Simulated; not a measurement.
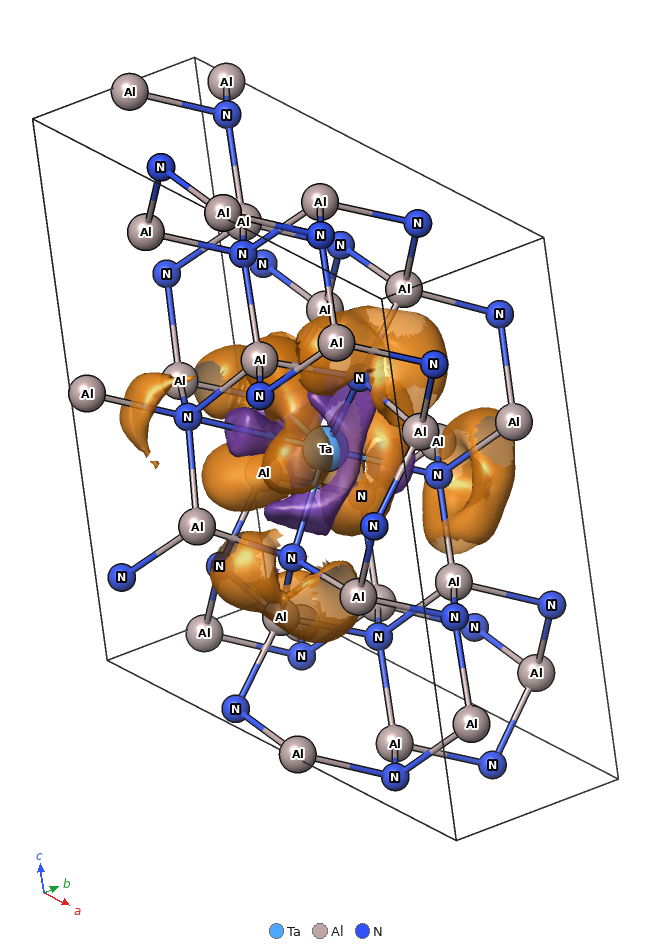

Figure. Ta on an aluminium site in AlN (48-site supercell, charge +1 at the neutral defect's positions). Change of density from the neutral defect, for each electron removed, positive where density is lost: orange surfaces at +0.008 and purple ones at −0.008 1/Å³, in the supercell (defect at the centre) seen slightly off an axis (the regions close to the nuclei are left out). Cores are masked to 1.0 Å (Ta), 0.8 Å (Al) and 0.6 Å (N).

Host space group P6_3mc; k mesh 2×2×2, Gaussian smearing of 0.05 eV; spin-polarised; the charge is compensated by a uniform background, with no correction for the cell's size. The Ta atom has relaxed 0.3 Å away from where it was put; distances are from its end position. Periodic copies of the defect are only 7.3 Å apart, so its states may overlap. The defect started at one place with small seeded moments; other sites and spin states weren't tried.

Level of theory: DFT PBE, scalar-relativistic, plane waves, PAW.

In a PAW calculation such maps are meaningful between the atoms, not at the nuclei.

### Does the defect hold the charge?

The map is the change of the whole density, so it holds the host's screening as well as the carrier: about 40 % of it stands above the even share that like atoms far from the site hold, and about 45 % lies on the five atoms within 2.3 Å of the site, out of 48. The largest shares are on the Ta atom at the site (15 %), three N atoms 2.0 Å from the site (20 % together) and one N atom 2.2 Å from the site (under 10 %).
Shares are sums over atomic cells sized by the Bader volumes.
The moment goes from 2.0 to 1.0 μB.
The moment changes by about one μB, so the electron removed is of one spin; this alone doesn't say whether it belongs to the defect or to a host band.

Run times: 6 min (charged defect), 8 s (perfect supercell) and 5.5 min (neutral defect), on 4 threads of Arm Neoverse N1, on a shared host.
